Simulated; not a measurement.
CeO$_{2}$

Input

```
crystal:
  lattice:
    - [0.0, 2.70365, 2.70365]
    - [2.70365, 0.0, 2.70365]
    - [2.70365, 2.70365, 0.0]
  atoms:
    - { symbol: Ce, position: [0.0, 0.0, 0.0], spin: 1.0 }
    - { symbol: O, position: [0.75, 0.75, 0.75] }
    - { symbol: O, position: [0.25, 0.25, 0.25] }
hamiltonian:
  xc: lda
  pseudopotentials: { kind: paw }
magnetization:
  spin_polarized: true
kpoints:
  mp_grid: { grid: [9, 9, 9] }
scf:
  occupations: { method: fermi_dirac, width: 0.05 }
output:
  forces: true
  stress: true
  eigenvalues: true
  write_density: true
  write_potential: true
  elf: true
  volumetric_format: npy
```

Run with:

```sh
dft run input.yaml --threads 2 --pin off --max-ram 5632MiB --backend cpu --events-out ev --progress --plain --runs-dir out
```

Below, planes, directions and counts refer to the conventional cell (a = 5.41 Å, b = 5.41 Å, c = 5.41 Å, α = 90.00°, β = 90.00°, γ = 90.00°).

Space group Fm-3m; computed pressure about −5 GPa in this cell; the SCF solution may not be the lowest one; no Hubbard U on the f states and no spin–orbit coupling; the program warned that a starting moment wasn't kept; spin-polarised, but the moments vanished.

Method: Kohn-Sham DFT of a periodic cell, LDA, built-in PAW.

Core electrons are frozen (PAW), and the valence fields are smoothed inside the atomic spheres.

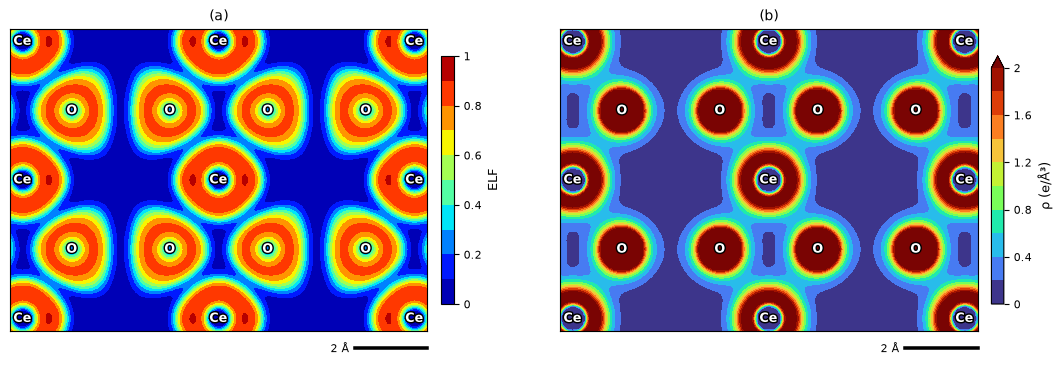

Figure 1. (a) ELF; (b) valence charge density (pseudo) on the (011) plane of the conventional cell.

> Describe what can be read from this map.

- Atoms in the plane: Ce and O.
- Ce–O (2.34 Å): ρ is about 0.54 e/Å³ halfway, with its minimum of 0.49 e/Å³ about 1.3 Å from Ce; the ELF peaks at about 0.80 in the valence shell of O, 0.6 Å from its nucleus, and drops to about 0.25 between the two atoms (no shared electron pair shows on this line).
- Between the atoms the lowest density in this plane is 0.02 e/Å³.
- The features right at Ce lie inside the PAW spheres, where the map follows smoothed inner orbitals and isn't to be read closely.

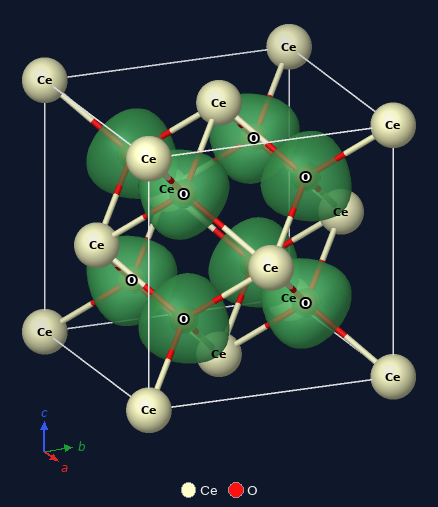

Figure 2. Isosurface of the ELF at 0.6 (green), seen at an oblique angle. Only the valence region is drawn (cores and ρ < 0.01 e/Å³ removed). Sticks mark near contacts.

> Describe the localisation domains.

At this value the surface marks out eight regions wrapped around O (the valence shell of each), counted in one cell of 12 atoms. Regions shared between cells count once.

Run time: the LDA single point behind this (3 atoms in its input) took 6.8 s of wall time on 2 threads of Arm Neoverse N1, with a peak memory of 0.37 GiB. The host was shared, and the program was a development build.
